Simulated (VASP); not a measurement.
# Hf₂InC: electron bands

Hf₂InC in the hexagonal space group P6₃/mmc, with a = 3.354 Å and c = 14.968 Å. The plot shows bands taken from a PBEsol calculation by VASP (10 × 10 × 2 k-points). Dots are the computed points. Zero is the Fermi level.

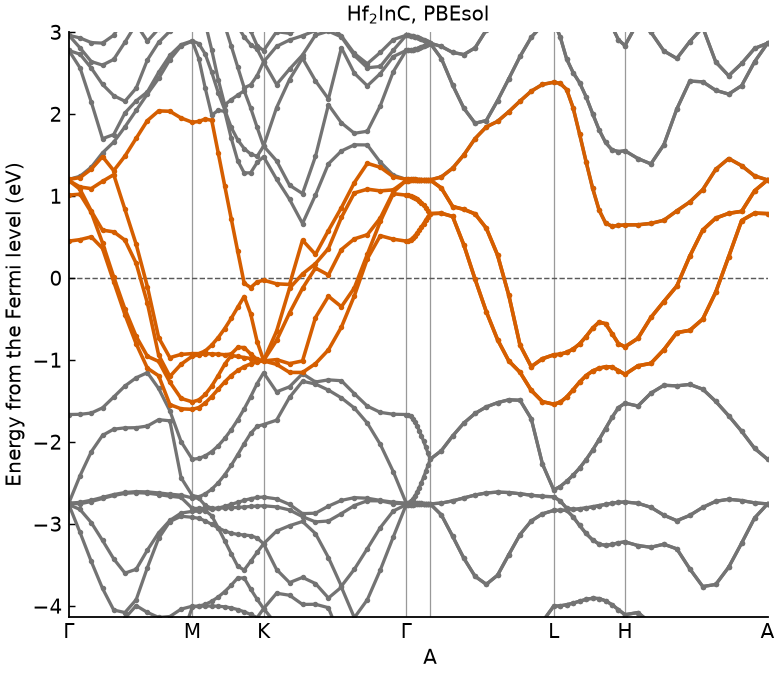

There is no gap: five bands pass through the Fermi level on the path. The lowest of them runs from −1.60 eV at M to 0.79 eV between A and H (about 9 % of the way from A). Another, higher up, runs from −1.54 eV at L to 1.03 eV between Γ and K (about 9 % of the way from Γ). Spin–orbit coupling is left out; with Hf and In in the crystal it would split and shift some of these bands, gaps included. The structure is taken as given: this run doesn't tell whether it is the form that the compound takes at room conditions.

Run time: 2.6 min on 8 MPI ranks of AMD EPYC 7R43 (Zen 3), shared host (VASP, SCF and bands, PBEsol, Hf2InC, 8 atoms, k-mesh 10×10×2, cutoff 520 eV).
